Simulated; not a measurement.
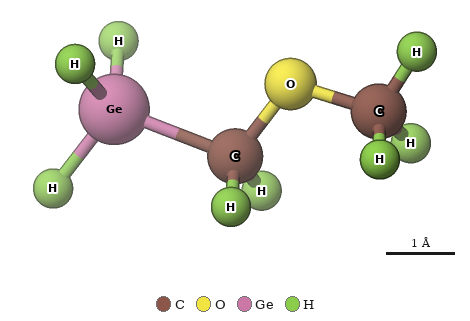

**Figure 1.** The structure as given in the input (ball-and-stick view, seen at a tilt). Sticks mark near contacts.

Molecular dynamics, with input and output: C2H8GeO (part 1 of 2)

C2H8GeO, SMILES CO[CH2][GeH3], computed with RKS PBE-d4/6-31G*.

The geometry comes from this level: PBE0-D4/def2-TZVP.

Input file
```yaml
crystal:
  periodic: [false, false, false]
  atoms:
    - {symbol: C, position_ang: [-0.286726, 1.970818, 0.433971]}
    - {symbol: O, position_ang: [0.239189, 0.680045, 0.588442]}
    - {symbol: C, position_ang: [-0.231016, -0.210238, -0.390144]}
    - {symbol: Ge, position_ang: [0.575113, -1.975133, -0.067901]}
    - {symbol: H, position_ang: [-1.382702, 1.968537, 0.513905]}
    - {symbol: H, position_ang: [-0.011129, 2.401352, -0.538779]}
    - {symbol: H, position_ang: [0.126819, 2.592713, 1.228469]}
    - {symbol: H, position_ang: [0.033921, 0.134286, -1.401307]}
    - {symbol: H, position_ang: [-1.327681, -0.296481, -0.355210]}
    - {symbol: H, position_ang: [0.062149, -2.953949, -1.140003]}
    - {symbol: H, position_ang: [0.173603, -2.489542, 1.322614]}
    - {symbol: H, position_ang: [2.105261, -1.877708, -0.160159]}
basis:
  gaussian: {orbitals: "6-31G*"}
hamiltonian: {xc: {name: PBE}, dispersion: d4}
md: {timestep: 0.5 fs, n_steps: 30, ensemble: nvt_nose_hoover, temperature: 700, initial_velocities: maxwell_boltzmann, seed: 76}
```

Hardware: 4 threads of Arm Neoverse V2, 23 GiB of memory available, shared host.

Launched with:
```bash
dft run in.yaml --threads 4 --pin off --events-out ev --progress --plain --max-ram 10444MiB
```

What the program printed
```
Functional definition: PBE
  name "PBE"
  cite "Perdew, Burke & Ernzerhof, Phys. Rev. Lett. 77, 3865 (1996) doi:10.1103/PhysRevLett.77.3865"
  parent pbe
  parameter kappa = 0.804
  parameter beta = 0.06672455060314922
  exchange = pbe_x(kappa = kappa, mu = beta*pi^2/3)
  correlation = pbe_c(beta = beta)
1192 factors; their error is unknown
mean field evaluation 1: about -60740.7713 eV, gradient 5.4e1 eV
mean field evaluation 2: about -60730.1268 eV, gradient 8.6e1 eV
mean field evaluation 4: about -60747.0256 eV, gradient 5.8e0 eV
mean field evaluation 8: about -60747.0341 eV, gradient 2.2e-1 eV
mean field evaluation 16: about -60747.0342 eV, gradient 3.8e-5 eV
mean field -60747.03417672 eV, -2232.4123301758 hartree, gradient 3.8e-5 eV, S^2 0.000000; 0 other end points of the search recorded, 0 dependent functions left out
the calculation of the forces begins
reference -60747.03421490 eV, -2232.4123315787 hartree; 30, 30 occupied and 66, 66 virtual orbitals, 1192 factors
md step     0: t =     0.00 fs  T =   700.0 K  F+E_penalty+E_count = -60747.23359007 eV  E_kin = 0.904820 eV  conserved = -60746.32877008 eV  (26 SCF iters)
these checks for a lower state are left out or cut short: starts, cluster_reference, orbital_swaps, neighbouring_geometries, increment
1192 factors; their error is unknown
mean field -60747.03295755 eV, -2232.4122853721 hartree, gradient 1.9e-5 eV, S^2 0.000000; 0 other end points of the search recorded, 0 dependent functions left out
the calculation of the forces begins
reference -60747.03299573 eV, -2232.4122867752 hartree; 30, 30 occupied and 66, 66 virtual orbitals, 1192 factors
md step     1: t =     0.50 fs  T =   699.1 K  F+E_penalty+E_count = -60747.23212494 eV  E_kin = 0.903596 eV  conserved = -60746.32852915 eV  (29 SCF iters, 3 dispersion substeps)
[... from here on the SCF iterations and repeated set-up lines of each step are left out, up to the last step ...]
md step     2: t =     1.00 fs  T =   670.9 K  F+E_penalty+E_count = -60747.19508065 eV  E_kin = 0.867206 eV  conserved = -60746.32787454 eV  (29 SCF iters, 3 dispersion substeps)
md step     3: t =     1.50 fs  T =   622.8 K  F+E_penalty+E_count = -60747.13206019 eV  E_kin = 0.805017 eV  conserved = -60746.32704609 eV  (30 SCF iters, 3 dispersion substeps)
md step     4: t =     2.00 fs  T =   564.3 K  F+E_penalty+E_count = -60747.05562204 eV  E_kin = 0.729369 eV  conserved = -60746.32626174 eV  (30 SCF iters, 3 dispersion substeps)
md step     5: t =     2.50 fs  T =   504.6 K  F+E_penalty+E_count = -60746.97785950 eV  E_kin = 0.652214 eV  conserved = -60746.32566677 eV  (30 SCF iters, 3 dispersion substeps)
md step     6: t =     3.00 fs  T =   450.9 K  F+E_penalty+E_count = -60746.90805711 eV  E_kin = 0.582780 eV  conserved = -60746.32531742 eV  (31 SCF iters, 3 dispersion substeps)
md step     7: t =     3.50 fs  T =   407.4 K  F+E_penalty+E_count = -60746.85170974 eV  E_kin = 0.526577 eV  conserved = -60746.32520020 eV  (30 SCF iters, 3 dispersion substeps)
md step     8: t =     4.00 fs  T =   375.6 K  F+E_penalty+E_count = -60746.81064138 eV  E_kin = 0.485473 eV  conserved = -60746.32527128 eV  (31 SCF iters, 3 dispersion substeps)
md step     9: t =     4.50 fs  T =   354.6 K  F+E_penalty+E_count = -60746.78364121 eV  E_kin = 0.458296 eV  conserved = -60746.32549206 eV  (30 SCF iters, 3 dispersion substeps)
md step    10: t =     5.00 fs  T =   341.5 K  F+E_penalty+E_count = -60746.76711294 eV  E_kin = 0.441479 eV  conserved = -60746.32583393 eV  (30 SCF iters, 3 dispersion substeps)
md step    11: t =     5.50 fs  T =   332.4 K  F+E_penalty+E_count = -60746.75565159 eV  E_kin = 0.429664 eV  conserved = -60746.32625070 eV  (30 SCF iters, 3 dispersion substeps)
md step    12: t =     6.00 fs  T =   322.3 K  F+E_penalty+E_count = -60746.74290346 eV  E_kin = 0.416592 eV  conserved = -60746.32664598 eV  (30 SCF iters, 3 dispersion substeps)
md step    13: t =     6.50 fs  T =   306.9 K  F+E_penalty+E_count = -60746.72319206 eV  E_kin = 0.396750 eV  conserved = -60746.32685626 eV  (31 SCF iters, 3 dispersion substeps)
md step    14: t =     7.00 fs  T =   284.6 K  F+E_penalty+E_count = -60746.69403788 eV  E_kin = 0.367835 eV  conserved = -60746.32670364 eV  (31 SCF iters, 3 dispersion substeps)
md step    15: t =     7.50 fs  T =   257.7 K  F+E_penalty+E_count = -60746.65868130 eV  E_kin = 0.333135 eV  conserved = -60746.32613600 eV  (31 SCF iters, 3 dispersion substeps)
md step    16: t =     8.00 fs  T =   233.5 K  F+E_penalty+E_count = -60746.62652912 eV  E_kin = 0.301834 eV  conserved = -60746.32537603 eV  (30 SCF iters, 3 dispersion substeps)
md step    17: t =     8.50 fs  T =   220.8 K  F+E_penalty+E_count = -60746.60951917 eV  E_kin = 0.285407 eV  conserved = -60746.32488684 eV  (27 SCF iters, 3 dispersion substeps)
md step    18: t =     9.00 fs  T =   225.1 K  F+E_penalty+E_count = -60746.61517144 eV  E_kin = 0.290996 eV  conserved = -60746.32505199 eV  (30 SCF iters, 3 dispersion substeps)
md step    19: t =     9.50 fs  T =   244.6 K  F+E_penalty+E_count = -60746.64101185 eV  E_kin = 0.316178 eV  conserved = -60746.32582828 eV  (30 SCF iters, 3 dispersion substeps)
md step    20: t =    10.00 fs  T =   270.5 K  F+E_penalty+E_count = -60746.67522162 eV  E_kin = 0.349588 eV  conserved = -60746.32676902 eV  (30 SCF iters, 3 dispersion substeps)
md step    21: t =    10.50 fs  T =   291.7 K  F+E_penalty+E_count = -60746.70318433 eV  E_kin = 0.377092 eV  conserved = -60746.32739125 eV  (30 SCF iters, 3 dispersion substeps)
md step    22: t =    11.00 fs  T =   300.8 K  F+E_penalty+E_count = -60746.71478345 eV  E_kin = 0.388792 eV  conserved = -60746.32747546 eV  (30 SCF iters, 3 dispersion substeps)
md step    23: t =    11.50 fs  T =   296.0 K  F+E_penalty+E_count = -60746.70800156 eV  E_kin = 0.382597 eV  conserved = -60746.32708516 eV  (30 SCF iters, 3 dispersion substeps)
md step    24: t =    12.00 fs  T =   281.4 K  F+E_penalty+E_count = -60746.68825298 eV  E_kin = 0.363705 eV  conserved = -60746.32642976 eV  (29 SCF iters, 3 dispersion substeps)
md step    25: t =    12.50 fs  T =   264.3 K  F+E_penalty+E_count = -60746.66530813 eV  E_kin = 0.341649 eV  conserved = -60746.32574204 eV  (32 SCF iters, 3 dispersion substeps)
md step    26: t =    13.00 fs  T =   252.8 K  F+E_penalty+E_count = -60746.64968140 eV  E_kin = 0.326750 eV  conserved = -60746.32521467 eV  (31 SCF iters, 3 dispersion substeps)
md step    27: t =    13.50 fs  T =   253.0 K  F+E_penalty+E_count = -60746.64956551 eV  E_kin = 0.327090 eV  conserved = -60746.32496627 eV  (32 SCF iters, 3 dispersion substeps)
md step    28: t =    14.00 fs  T =   268.1 K  F+E_penalty+E_count = -60746.66889733 eV  E_kin = 0.346587 eV  conserved = -60746.32502457 eV  (32 SCF iters, 3 dispersion substeps)
md step    29: t =    14.50 fs  T =   297.4 K  F+E_penalty+E_count = -60746.70684362 eV  E_kin = 0.384479 eV  conserved = -60746.32533385 eV  (32 SCF iters, 3 dispersion substeps)
these checks for a lower state are left out or cut short: starts, cluster_reference, orbital_swaps, neighbouring_geometries, increment
1192 factors; their error is unknown
mean field -60746.56175438 eV, -2232.3949689749 hartree, gradient 2.4e-5 eV, S^2 0.000000; 0 other end points of the search recorded, 0 dependent functions left out
the calculation of the forces begins
reference -60746.56179323 eV, -2232.3949704028 hartree; 30, 30 occupied and 66, 66 virtual orbitals, 1192 factors
1192 factors; their error is unknown
mean field evaluation 256: about -60746.5618 eV, gradient 2.8e-2 eV
mean field -60746.56175438 eV, -2232.3949689749 hartree, gradient 2.4e-5 eV, S^2 0.000000; 1 other end points of the search recorded, 0 dependent functions left out
the calculation of the forces begins
reference -60746.56179323 eV, -2232.3949704028 hartree; 30, 30 occupied and 66, 66 virtual orbitals, 1192 factors
md step    30: t =    15.00 fs  T =   337.4 K  F+E_penalty+E_count = -60746.75858599 eV  E_kin = 0.436059 eV  conserved = -60746.32579433 eV  (28 SCF iters, 3 dispersion substeps)
```

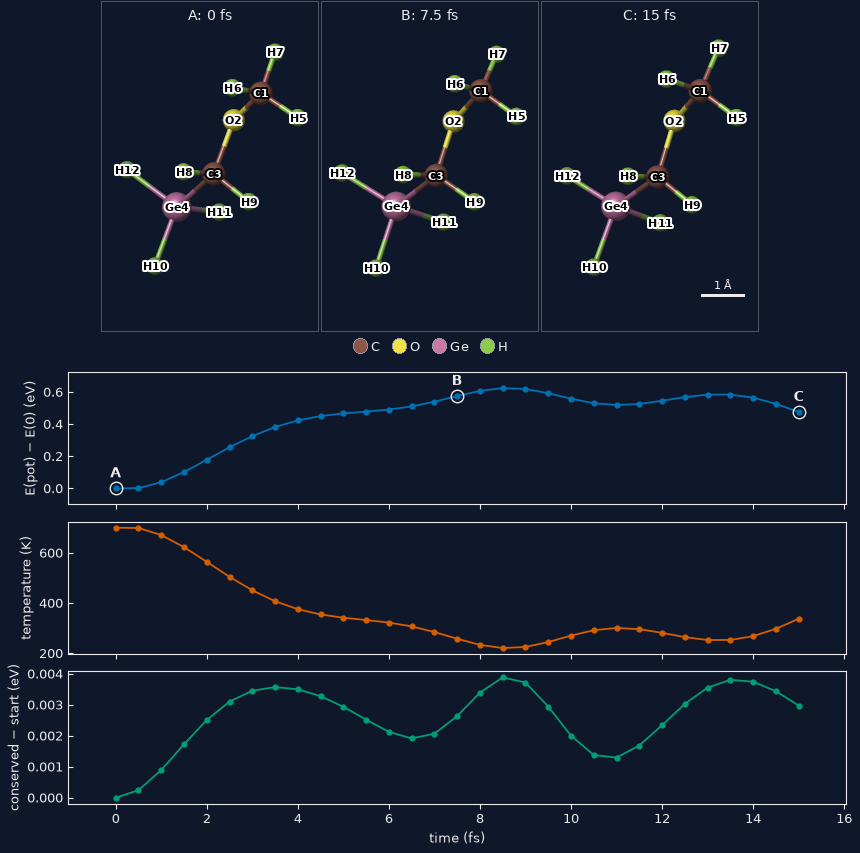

**Figure 2.** Frames of the molecular dynamics (ball-and-stick, seen at a tilt) above the curves, on which the letters mark them. The trajectory kept here has 31 frames over 15 fs. The temperature starts at 700 K, ranges from 221 to 700 K and averages 268 K over the second half. The potential energy ends 0.475 eV above its first value. The conserved quantity stays within 0.0039 eV. After an unweighted best fit of the last frame on the first, the root-mean-square displacement is 0.13 Å.

```
Total energy: -60746.75862485 eV, -2232.4022038314 hartree
Atom 0 at    -0.267160     2.063376     0.388728 Å, force     1.283431    -0.880063     2.042891 eV/Å
Atom 1 at     0.235658     0.644045     0.626106 Å, force    -1.162263     1.735954    -0.754984 eV/Å
Atom 2 at    -0.341185    -0.242637    -0.357410 Å, force     1.931607     0.665762    -0.521854 eV/Å
Atom 3 at     0.594811    -1.974890    -0.072861 Å, force    -1.822997    -0.490803    -0.795041 eV/Å
Atom 4 at    -1.390611     2.025507     0.420094 Å, force     0.670164     0.340583    -0.434817 eV/Å
Atom 5 at     0.224678     2.495863    -0.525105 Å, force    -0.721949    -0.326413     0.268261 eV/Å
Atom 6 at     0.116202     2.692234     1.310016 Å, force    -0.677156    -1.164833    -1.498883 eV/Å
Atom 7 at    -0.114560     0.106508    -1.406784 Å, force    -0.033205    -0.064738     0.436197 eV/Å
Atom 8 at    -1.423287    -0.345860    -0.315466 Å, force    -0.671678    -0.157888     0.397829 eV/Å
Atom 9 at     0.055955    -2.977893    -1.167714 Å, force     0.184152     0.258216    -0.031980 eV/Å
Atom 10 at    -0.052208    -2.589463     1.149223 Å, force     0.017117    -0.205699     0.819016 eV/Å
Atom 11 at     2.080433    -2.090619    -0.086100 Å, force     1.002776     0.289922     0.073365 eV/Å
Dipole moment:    -0.146700     0.322529    -0.173794 e Å
```

Trajectory as extended XYZ (Å, eV, eV/Å), 31 frames, from step=0 to step=30
```
12
Properties=species:S:1:pos:R:3:forces:R:3 step=0 time_fs=0.0 energy=-60747.23359 temperature=700.0
C    -0.2867    1.9708    0.4340   -0.0514   0.0238  -0.0570
O     0.2392    0.6800    0.5884    0.4872  -0.2201   0.5440
C    -0.2310   -0.2102   -0.3901    0.0050  -0.0824  -0.0275
Ge    0.5751   -1.9751   -0.0679   -0.0210   0.0507  -0.0065
H    -1.3827    1.9685    0.5139   -0.4293   0.0584   0.0146
H    -0.0111    2.4014   -0.5388    0.0705   0.2162  -0.3691
H     0.1268    2.5927    1.2285    0.1512   0.2026   0.2804
H     0.0339    0.1343   -1.4013    0.0811   0.0799  -0.3985
H    -1.3277   -0.2965   -0.3552   -0.4070  -0.0744  -0.0236
H     0.0621   -2.9539   -1.1400   -0.0755  -0.1727  -0.1695
H     0.1736   -2.4895    1.3226   -0.0571  -0.0890   0.2228
H     2.1053   -1.8777   -0.1602    0.2463   0.0070  -0.0101
12
Properties=species:S:1:pos:R:3:forces:R:3 step=1 time_fs=0.5 energy=-60747.23213 temperature=699.1
C    -0.2864    1.9768    0.4297    0.1160   0.1029   0.5663
O     0.2402    0.6741    0.5905    0.3403   0.2614   0.4402
C    -0.2368   -0.2109   -0.3879    0.4421  -0.0869  -0.1665
Ge    0.5759   -1.9749   -0.0683    0.1814   0.0699   0.1694
H    -1.3873    1.9775    0.5024   -0.2796   0.0119   0.0760
H    -0.0228    2.4161   -0.5424    0.2021   0.1498  -0.3289
H     0.1327    2.5986    1.2512   -0.1260  -0.1524  -0.2919
H     0.0370    0.1275   -1.4026    0.0265   0.0701  -0.3013
H    -1.3229   -0.2883   -0.3497   -0.7470  -0.1360  -0.0372
H     0.0616   -2.9514   -1.1294   -0.1151  -0.2629  -0.2960
H     0.1520   -2.4987    1.3198    0.0146  -0.0410   0.1434
H     2.1246   -1.8903   -0.1627   -0.0554   0.0131   0.0264
12
Properties=species:S:1:pos:R:3:forces:R:3 step=2 time_fs=1.0 energy=-60747.19508 temperature=670.9
C    -0.2861    1.9827    0.4256    0.2244   0.1535   1.0868
O     0.2412    0.6682    0.5927    0.2021   0.7089   0.3348
C    -0.2424   -0.2116   -0.3858    0.8458  -0.0888  -0.3166
Ge    0.5766   -1.9746   -0.0686    0.3552   0.0737   0.3426
H    -1.3925    1.9865    0.4911   -0.1122  -0.0352   0.1359
H    -0.0340    2.4313   -0.5468    0.3200   0.0721  -0.2608
H     0.1383    2.6041    1.2731   -0.3609  -0.4398  -0.7950
H     0.0402    0.1209   -1.4046   -0.0360   0.0562  -0.1842
H    -1.3199   -0.2805   -0.3444   -1.0433  -0.1885  -0.0512
H     0.0608   -2.9495   -1.1196   -0.1506  -0.3452  -0.4129
H     0.1305   -2.5080    1.3173    0.0891   0.0093   0.0602
H     2.1438   -1.9028   -0.1652   -0.3337   0.0237   0.0604
12
Properties=species:S:1:pos:R:3:forces:R:3 step=3 time_fs=1.5 energy=-60747.13206 temperature=622.8
C    -0.2858    1.9887    0.4217    0.2793   0.1698   1.4861
O     0.2423    0.6624    0.5949    0.0727   1.1168   0.2284
C    -0.2480   -0.2122   -0.3837    1.1740  -0.0919  -0.4643
Ge    0.5774   -1.9743   -0.0689    0.4926   0.0595   0.5038
H    -1.3980    1.9954    0.4802    0.0597  -0.0821   0.1930
H    -0.0445    2.4466   -0.5518    0.4227  -0.0159  -0.1680
H     0.1430    2.6086    1.2932   -0.5453  -0.6522  -1.2080
H     0.0432    0.1144   -1.4071   -0.1032   0.0422  -0.0583
H    -1.3195   -0.2731   -0.3391   -1.2567  -0.2302  -0.0670
H     0.0597   -2.9485   -1.1107   -0.1795  -0.4143  -0.5145
H     0.1091   -2.5172    1.3150    0.1646   0.0599  -0.0224
H     2.1622   -1.9153   -0.1676   -0.5809   0.0384   0.0911
12
Properties=species:S:1:pos:R:3:forces:R:3 step=4 time_fs=2.0 energy=-60747.05562 temperature=564.3
C    -0.2854    1.9948    0.4181    0.2920   0.1538   1.7644
O     0.2433    0.6567    0.5971   -0.0480   1.4816   0.1216
C    -0.2532   -0.2129   -0.3817    1.3908  -0.0987  -0.5967
Ge    0.5782   -1.9740   -0.0693    0.5894   0.0251   0.6446
H    -1.4034    2.0041    0.4697    0.2238  -0.1282   0.2457
H    -0.0539    2.4619   -0.5572    0.5100  -0.1116  -0.0564
H     0.1464    2.6115    1.3104   -0.6786  -0.7926  -1.5247
H     0.0460    0.1081   -1.4097   -0.1715   0.0313   0.0657
H    -1.3220   -0.2662   -0.3340   -1.3547  -0.2608  -0.0861
H     0.0581   -2.9484   -1.1031   -0.1993  -0.4652  -0.5956
H     0.0882   -2.5263    1.3126    0.2391   0.1093  -0.1008
H     2.1792   -1.9278   -0.1698   -0.7929   0.0562   0.1183
12
Properties=species:S:1:pos:R:3:forces:R:3 step=5 time_fs=2.5 energy=-60746.97786 temperature=504.6
C    -0.2849    2.0008    0.4148    0.2749   0.1088   1.9316
O     0.2444    0.6513    0.5993   -0.1604   1.8012   0.0147
C    -0.2582   -0.2137   -0.3798    1.4759  -0.1098  -0.7035
Ge    0.5790   -1.9738   -0.0696    0.6442  -0.0311   0.7582
H    -1.4082    2.0125    0.4598    0.3697  -0.1726   0.2930
H    -0.0621    2.4769   -0.5627    0.5824  -0.2111   0.0658
H     0.1482    2.6125    1.3240   -0.7637  -0.8681  -1.7470
H     0.0485    0.1018   -1.4121   -0.2373   0.0260   0.1787
H    -1.3278   -0.2600   -0.3291   -1.3207  -0.2815  -0.1093
H     0.0560   -2.9494   -1.0968   -0.2080  -0.4938  -0.6522
H     0.0678   -2.5352    1.3100    0.3111   0.1558  -0.1718
H     2.1944   -1.9400   -0.1716   -0.9682   0.0763   0.1418
12
Properties=species:S:1:pos:R:3:forces:R:3 step=6 time_fs=3.0 energy=-60746.90806 temperature=450.9
C    -0.2844    2.0069    0.4119    0.2389   0.0360   2.0007
O     0.2454    0.6462    0.6016   -0.2654   2.0755  -0.0917
C    -0.2629   -0.2144   -0.3780    1.4301  -0.1244  -0.7777
Ge    0.5799   -1.9735   -0.0698    0.6575  -0.1092   0.8397
H    -1.4121    2.0205    0.4506    0.4895  -0.2143   0.3336
H    -0.0690    2.4914   -0.5681    0.6412  -0.3100   0.1900
H     0.1481    2.6115    1.3333   -0.8042  -0.8858  -1.8783
H     0.0503    0.0955   -1.4141   -0.2973   0.0279   0.2732
H    -1.3367   -0.2545   -0.3245   -1.1582  -0.2946  -0.1364
H     0.0534   -2.9517   -1.0922   -0.2042  -0.4976  -0.6816
H     0.0482   -2.5437    1.3069    0.3791   0.1983  -0.2331
H     2.2072   -1.9521   -0.1732   -1.1069   0.0980   0.1616
12
Properties=species:S:1:pos:R:3:forces:R:3 step=7 time_fs=3.5 energy=-60746.85171 temperature=407.4
C    -0.2838    2.0130    0.4095    0.1910  -0.0666   1.9827
O     0.2464    0.6413    0.6038   -0.3637   2.3058  -0.1970
C    -0.2673   -0.2152   -0.3764    1.2739  -0.1409  -0.8158
Ge    0.5807   -1.9732   -0.0701    0.6313  -0.2081   0.8867
H    -1.4149    2.0279    0.4421    0.5773  -0.2524   0.3668
H    -0.0743    2.5052   -0.5731    0.6874  -0.4036   0.3076
H     0.1462    2.6083    1.3382   -0.8021  -0.8502  -1.9202
H     0.0514    0.0894   -1.4155   -0.3487   0.0381   0.3441
H    -1.3484   -0.2496   -0.3202   -0.8906  -0.3027  -0.1661
H     0.0504   -2.9551   -1.0891   -0.1874  -0.4755  -0.6833
H     0.0295   -2.5516    1.3034    0.4417   0.2359  -0.2833
H     2.2173   -1.9640   -0.1743   -1.2101   0.1204   0.1778
12
Properties=species:S:1:pos:R:3:forces:R:3 step=8 time_fs=4.0 energy=-60746.81064 temperature=375.6
C    -0.2832    2.0191    0.4074    0.1348  -0.2041   1.8837
O     0.2474    0.6369    0.6060   -0.4557   2.4943  -0.3004
C    -0.2714   -0.2160   -0.3750    1.0411  -0.1580  -0.8173
Ge    0.5816   -1.9729   -0.0703    0.5686  -0.3252   0.8992
H    -1.4163    2.0348    0.4346    0.6294  -0.2861   0.3919
H    -0.0779    2.5180   -0.5773    0.7224  -0.4878   0.4109
H     0.1423    2.6031    1.3385   -0.7577  -0.7633  -1.8705
H     0.0517    0.0833   -1.4160   -0.3895   0.0565   0.3877
H    -1.3622   -0.2455   -0.3163   -0.5540  -0.3082  -0.1961
H     0.0469   -2.9596   -1.0878   -0.1583  -0.4288  -0.6585
H     0.0118   -2.5591    1.2991    0.4980   0.2676  -0.3213
H     2.2246   -1.9755   -0.1750   -1.2791   0.1430   0.1907
12
Properties=species:S:1:pos:R:3:forces:R:3 step=9 time_fs=4.5 energy=-60746.78364 temperature=354.6
C    -0.2825    2.0251    0.4057    0.0703  -0.3847   1.7042
O     0.2483    0.6328    0.6082   -0.5416   2.6443  -0.4007
C    -0.2754   -0.2168   -0.3737    0.7695  -0.1748  -0.7839
Ge    0.5825   -1.9727   -0.0705    0.4730  -0.4560   0.8793
H    -1.4162    2.0410    0.4280    0.6436  -0.3148   0.4083
H    -0.0798    2.5297   -0.5805    0.7472  -0.5589   0.4939
H     0.1366    2.5960    1.3343   -0.6693  -0.6239  -1.7228
H     0.0511    0.0774   -1.4156   -0.4182   0.0829   0.4022
H    -1.3774   -0.2421   -0.3128   -0.1880  -0.3124  -0.2238
H     0.0430   -2.9652   -1.0879   -0.1184  -0.3601  -0.6104
H    -0.0047   -2.5659    1.2940    0.5471   0.2931  -0.3465
H     2.2288   -1.9868   -0.1753   -1.3151   0.1654   0.2004
```

Cost: the run behind this (12 atoms in its input) needed 33 s of wall time on 4 threads of Arm Neoverse V2. The machine was shared, and the program was a development build.
